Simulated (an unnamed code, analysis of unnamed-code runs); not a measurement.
# Migration in Li2CdCl4 (Imma): V_Li hop (4.4 Å), charge 0, part 2 of 5

Wanted: path and barrier of a jump of Li in Li2CdCl4 (Imma) at charge 0. The case: V_Li hop (4.4 Å), in a cell of 56 host atoms with 1 Li taken out.

unnamed code; plane-wave PAW DFT, PBEsol; nudged elastic band between two relaxed defect structures.

So far: The structure; Relaxation of the start point, charge 0.

**2. Relaxation of the start point, charge 0 (continued)**

Level of this step: plane-wave PAW DFT, PBEsol; relaxation of all atoms of a defect supercell (unnamed code).

Step by step:

| step | energy less that of the first step (eV) | largest force component (eV/Å) |
| --- | --- | --- |
| 1 | 0.0000 | 0.3532 |
| 2 | -0.1647 | 0.1129 |
| 3 | -0.1881 | 0.0420 |
| 4 | -0.1928 | 0.0177 |

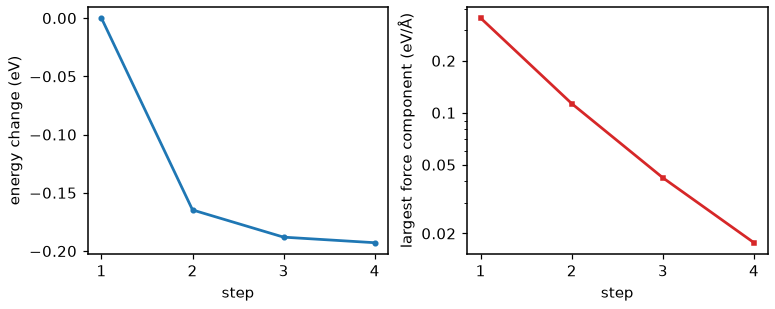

Energy and largest force along the relaxation.

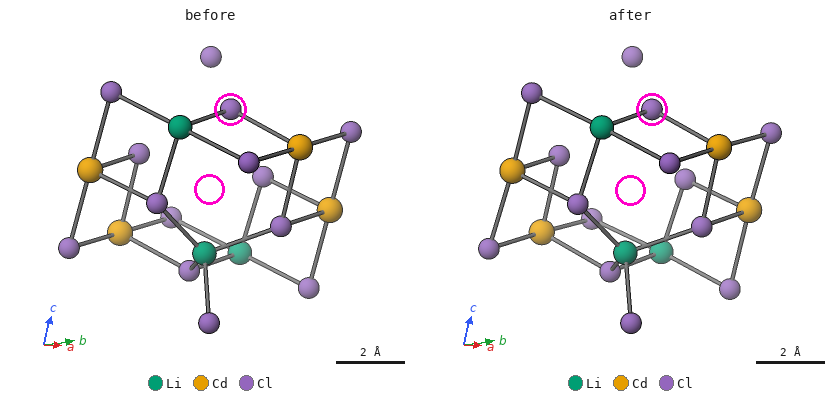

Before and after: the atoms that start within 5 Å of the centre. Cl26, which moves most, is ringed if it is among them. A ring with no atom in it marks the middle of the ideal hop. Bonds to atoms that aren't drawn are left out.

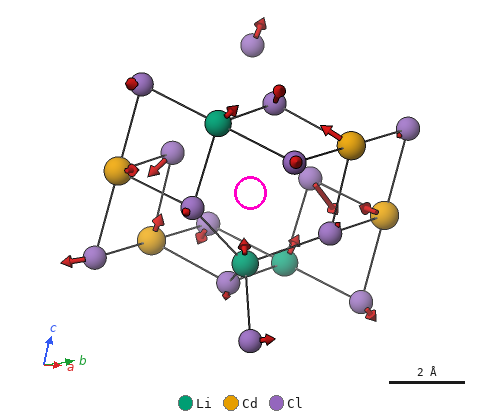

Displacements in the relaxation from the typed sites near the centre, exaggerated, the mean shift taken out; the longest in the cell stands for 0.09 Å. A ring marks the middle of the ideal hop wherever no atom is near it. Bonds to atoms that aren't drawn are left out.

The atoms that moved most (Å, from the sites as typed, ahead of the random displacement, the mean shift of all atoms taken out):

```
atom      dx      dy      dz  length
Cl26  -0.001   0.083   0.038   0.092
Cl33  -0.003  -0.086   0.032   0.091
 Li9  -0.003   0.004   0.074   0.074
 Li4   0.020  -0.001   0.059   0.062
Cl46   0.001  -0.012  -0.057   0.058
Cl55   0.005   0.016  -0.055   0.058
Cd22   0.001  -0.018  -0.050   0.053
Cl24   0.000  -0.050   0.017   0.052
```

Neighbours of Li15 at the end:

```csv
atom,distance (Å)
Cl47,2.364
Cl54,2.365
Cl43,2.414
Cl48,2.452
Cl37,4.155
Cd23,4.164
Cd18,4.167
Cl30,4.243
```

Read from the output:

- free energy: -102543.0673 eV
- total moment: 1 μB
- integral of the absolute spin density: 1.093 μB
- spin contamination: 3.35e-4
- r.m.s. move of the farther half of the atoms: 0.03517 Å
- largest move from the ideal geometry of this structure, a common shift of the far atoms taken out: 0.09319 Å

The relaxation gained 0.193 eV and ended with a largest force component of 0.018 eV/Å.

**3. Relaxation of the end point, charge 0**

The end point is relaxed in the same cell; its occupations differ from the start's, which matters only where levels are partly filled. Atoms more than 3.2 Å from the middle of the hop start where the first relaxation left them, the nearer ones on or close to their ideal places, with small random displacements. A width of 0.01 eV lets levels that lie close at the Fermi energy share an electron.

A first try with fixed occupations did not converge, so this run has a small smearing.

File q0_M1.end_smeared/input.yaml:

```yaml
crystal:
  lattice:
    - [0.0, 7.62069338, 10.46883164]
    - [7.38023042, 0.0, 10.46883164]
    - [7.38023042, 7.62069338, 0.0]
  atoms:
    - { symbol: Li, position: [0.19656947, 0.44585836, 0.05301248] }
    - { symbol: Li, position: [0.69604282, 0.94597642, 0.55365205] }
[... 4 atom lines left out ...]
    - { symbol: Li, position: [0.87223153, 0.37786388, 0.37672315] }
[... 7 atom lines left out ...]
    - { symbol: Li, position: [0.443876, 0.693876, 1.306124] }
[... 2 atom lines left out ...]
    - { symbol: Cd, position: [0.50022494, 0.49993063, 0.00345683] }
    - { symbol: Cd, position: [0.74932761, 0.74621032, 0.25325393] }
[... 2 atom lines left out ...]
    - { symbol: Cd, position: [0.49640243, -0.00136388, 0.00124071] }
    - { symbol: Cd, position: [0.74695924, 0.25345012, 0.24935423] }
[... 2 atom lines left out ...]
    - { symbol: Cl, position: [0.63698115, 0.61817834, 0.38182166] }
[... 6 atom lines left out ...]
    - { symbol: Cl, position: [0.36817834, 0.88698115, 0.11301885] }
[... 3 atom lines left out ...]
    - { symbol: Cl, position: [0.4996538, 0.49656242, 0.2503462] }
[... 5 atom lines left out ...]
    - { symbol: Cl, position: [0.7503462, 0.75343758, 0.9996538] }
[... 3 atom lines left out ...]
    - { symbol: Cl, position: [0.88182166, 0.36301885, 0.13698115] }
[... 6 atom lines left out ...]
    - { symbol: Cl, position: [0.61301885, 0.63182166, 0.86817834] }
    - { symbol: Cl, position: [0.86116301, 0.87818125, 0.12221088] }
basis:
  ecutwfc: 420
  xc_grid: 2
hamiltonian:
  xc: pbesol
kpoints:
  mp_grid: { grid: [1, 1, 1], shift: [0.25, 0.25, 0.25] }
magnetization:
  spin_polarized: true
  initial_magnetization: 1
  spin_locking: { lock_magnetization: hard }
scf:
  occupations: { method: fermi_dirac, width: 0.01 }
  max_iter: 150
output:
  forces: true
relax:
  f_tol: 0.02
  max_steps: 70
  random_displacement: { amplitude: 0.01, seed: 4936 }
```

On the command line:

```sh
$ dft run input.yaml --threads 4 --pin off --max-ram 14131MiB --backend cpu --events-out ev --progress --plain --runs-dir out
```

Numbers of over 12 decimals in the logs are rounded to 6 here.

The log of the run:

```text
[...]
Crystal: 55 atoms, lattice volume = 1177.586 Å³
Basis set: ecut = 420 eV, 23051 PW (Γ), exchange–correlation on 180×180×144 points (8 copies of the dense FFT grid, shifted against one another)
Bands: 270, of which v1, the nominal top of the filled ones, is band 215 counted from 1 (214 counted from 0)
Symmetry: 1 space group operations
k-points: 1
[...]
Starting moments: Σ|m| = 1 μB on 55 of 55 sites
[...]
SCF iter   1: F=—  HF=-102578.901449 eV  |F-HF|=—  |Δ(HF+E_count)|=         —  Δρ=4.22e-2 (↑4.05e-2 ↓4.22e-2)  dr2=1.04e2  dr2_m=1.28e-1  M=1.000 μB ∫|m|=1.023 μB  β_m=0.30  ethr=3.10e-3  ⟨swp⟩=6.0  Hψ=2074  notcnv=0  defer=86
[...]
F+E_penalty+E_count = -102543.06818364 eV   max|allowed force component| = 1.802e-2 eV/Å
  atoms:
    - { symbol: Li, position: [0.194511, 0.445662, 0.054269] }
    - { symbol: Li, position: [0.695275, 0.944890, 0.554884] }
[...]
- { symbol: Li, position: [0.449424, 0.694814, 1.300039] }
[...]
- { symbol: Cd, position: [0.501319, 0.502857, -0.003675] }
[...]
- { symbol: Cd, position: [0.503339, -0.003844, 0.000321] }
    - { symbol: Cd, position: [0.753458, 0.250666, 0.248731] }
[...]
- { symbol: Cl, position: [0.636505, 0.618284, 0.383694] }
[...]
- { symbol: Cl, position: [0.365783, 0.888924, 0.113224] }
    [... 3 atoms left out ...]
    - { symbol: Cl, position: [0.499705, 0.495761, 0.249847] }
    [... 5 atoms left out ...]
    - { symbol: Cl, position: [0.747042, 0.757408, 1.002821] }
    [... 3 atoms left out ...]
    - { symbol: Cl, position: [0.885105, 0.355838, 0.144418] }
    [... 6 atoms left out ...]
    - { symbol: Cl, position: [0.605749, 0.635140, 0.865100] }
    [... 1 atom left out ...]
[key lines of the parts left out:]
SCF converged after 10 iterations
Magnetization: 1.0000 μB (215.0000 up, 214.0000 down)
Free energy (F): -102543.068184 eV
Fermi energy:    2.461653 (↑ 4.441485, ↓ 2.460238) eV
```

Elapsed: 90 s, on 4 threads of Intel Xeon Platinum 8124M at 3.00GHz (Skylake/Cascade Lake), shared host; peak memory 3.4 GiB; 5.8 min of CPU time.

Relaxation path:

| step | energy less that of the first step (eV) | largest force component (eV/Å) |
| --- | --- | --- |
| 1 | 0.0000 | 0.4050 |
| 2 | -0.2431 | 0.1145 |
| 3 | -0.2646 | 0.0384 |
| 4 | -0.2681 | 0.0180 |

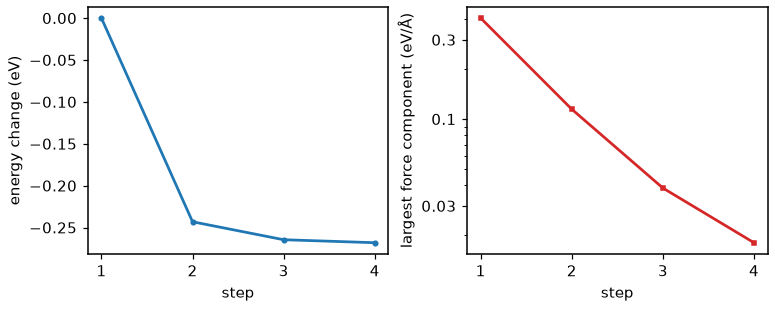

Energy and largest force along the relaxation.

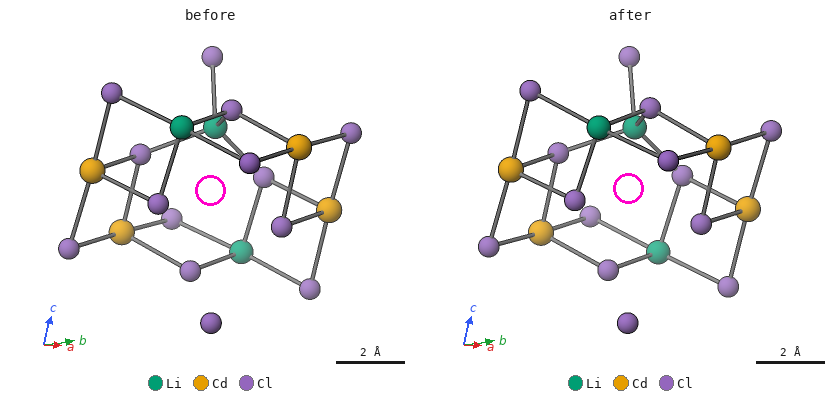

Before and after: the atoms that start within 5 Å of the centre. Li4, which moves most, is ringed if it is among them. A ring with no atom in it marks the middle of the ideal hop. Bonds to atoms that aren't drawn are left out.

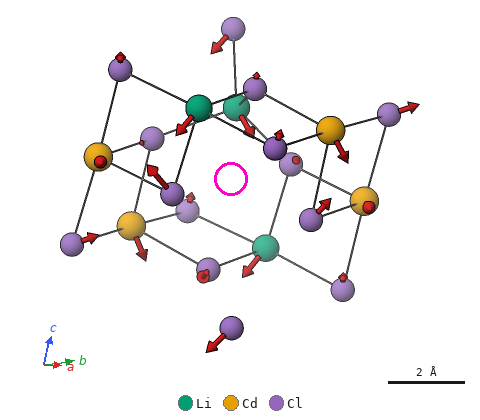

Displacements in the relaxation from the typed sites near the centre, exaggerated; the longest in the cell stands for 0.12 Å. A ring marks the middle of the ideal hop wherever no atom is near it. Bonds to atoms that aren't drawn are left out.

The atoms that moved most (Å, from the sites as typed, ahead of the random displacement):

```
atom      dx      dy      dz  length
 Li4  -0.032   0.000  -0.119   0.123
Cl47   0.002   0.083  -0.042   0.092
Cl54   0.002  -0.078  -0.042   0.089
 Li8   0.080  -0.021   0.004   0.083
Li10   0.075   0.022   0.004   0.078
Li15  -0.037  -0.003   0.067   0.077
 Li5  -0.074   0.004  -0.001   0.074
Cd22  -0.025   0.047   0.046   0.070
```

Neighbours of Li15 at the end:

```csv
atom,distance (Å)
Cl33,2.364
Cl26,2.366
Cl37,2.410
Cl28,2.451
Cl43,4.150
Cd22,4.164
Cd19,4.169
Cl50,4.242
```

Numbers from this step:

```
free energy                                                                                       : -102543.0682 eV
smearing term TS                                                                                  : 0.004597 eV
total moment                                                                                      : 1 μB
integral of the absolute spin density                                                             : 1.086 μB
spin contamination                                                                                : 3.27e-4
r.m.s. move of the farther half of the atoms                                                      : 0.03134 Å
largest move from the ideal geometry of this structure, a common shift of the far atoms taken out : 0.09287 Å
```

The relaxation gained 0.268 eV and ended with a largest force component of 0.018 eV/Å. The end lies within 1 meV of the start.

(Part 2 of 5 ends here.)

[Logs are printed without paths, hosts, clocks, repeated set-up lines and the standing remarks that a program may print on its own settings, such as how far it seeks lower states.]

[Hosts, paths, dates, database ids (printed as entryN), source tags and the programs' standing remarks are cut or masked in the printed files.]
